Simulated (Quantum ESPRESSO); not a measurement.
# Holding the magnetic moment of BeCo

BeCo (space group Pm3̄m, No. 221), with a = 2.606 Å. The total spin moment was held at a series of values (the cell holds 2 atoms), computed with LDA in Quantum ESPRESSO (a plane-wave cutoff of 490 eV and 10 × 10 × 10 k-points). The second plot shows the slope dE/dM, which is the magnetic field needed to hold each moment (1 meV/μB is 17.3 T). Energies count from the state without a moment.

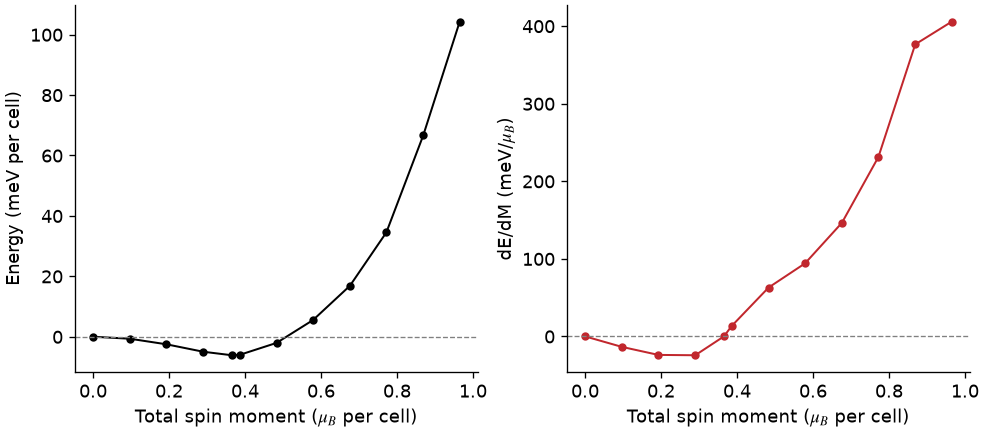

The curve falls from the start: without spin the crystal is unstable towards a moment, as by Stoner's criterion. A run with a free moment settles at 0.37 μB per cell, where the slope vanishes. The lowest point of the curve is 6.13 meV below the state without spin. Holding 0.96 μB would take about 7000 T, far more than any laboratory magnet gives. Antiferromagnetic orders need runs of their own, so this doesn't tell whether one of them lies lower.

Wall times in the study that this comes from, which may hold more runs than are used here (Quantum ESPRESSO, whole script, LDA, spin-polarised, BeCo, 2 atoms, k-mesh 10×10×10, cutoff 489.8 eV): 12 runs, 5.1 to 6.2 s each, on 2 MPI ranks of Arm Neoverse V1, shared host.

[This study's Quantum ESPRESSO runs used version 7.5.]
